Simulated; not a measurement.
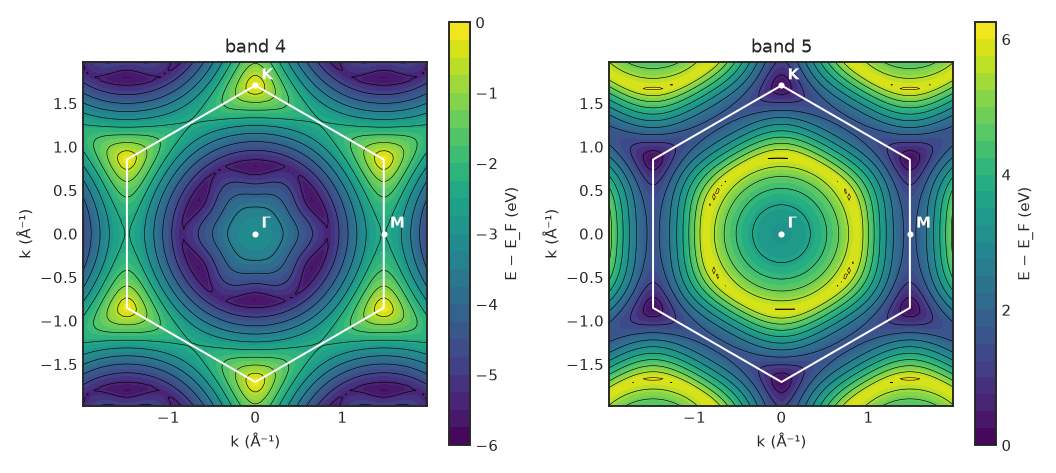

Two bands of a C monolayer (space group of the slab cell P6/mmm) over the plane of the sheet: the highest mostly filled and the lowest mostly empty one.

All numbers here come from DFT PBE, scalar-relativistic, plane waves, PAW; levels and slopes on a dense k mesh at the converged density. No spin polarisation. k mesh for the levels: 72×72×1. Unrelaxed database geometry. The cell comes from a database of computed structures, not from a measurement.

> Give both levels and their distance at the named points.

```tsv
point	lower band (eV)	upper band (eV)	distance (eV)
Γ	−3.04	3.19	6.23
K	0.00	0.00	0.00
M	−2.38	1.69	4.07
```

> Is there a gap?

No gap shows on this mesh: the two bands touch at K, at the Fermi level, so the Fermi surface shrinks to points.

Timing: the run behind this (2 atoms in its input) took 14 s of wall time on one thread of Arm Neoverse V2, with a peak memory of 0.4 GiB. The host was shared with other jobs. The program was a development build.
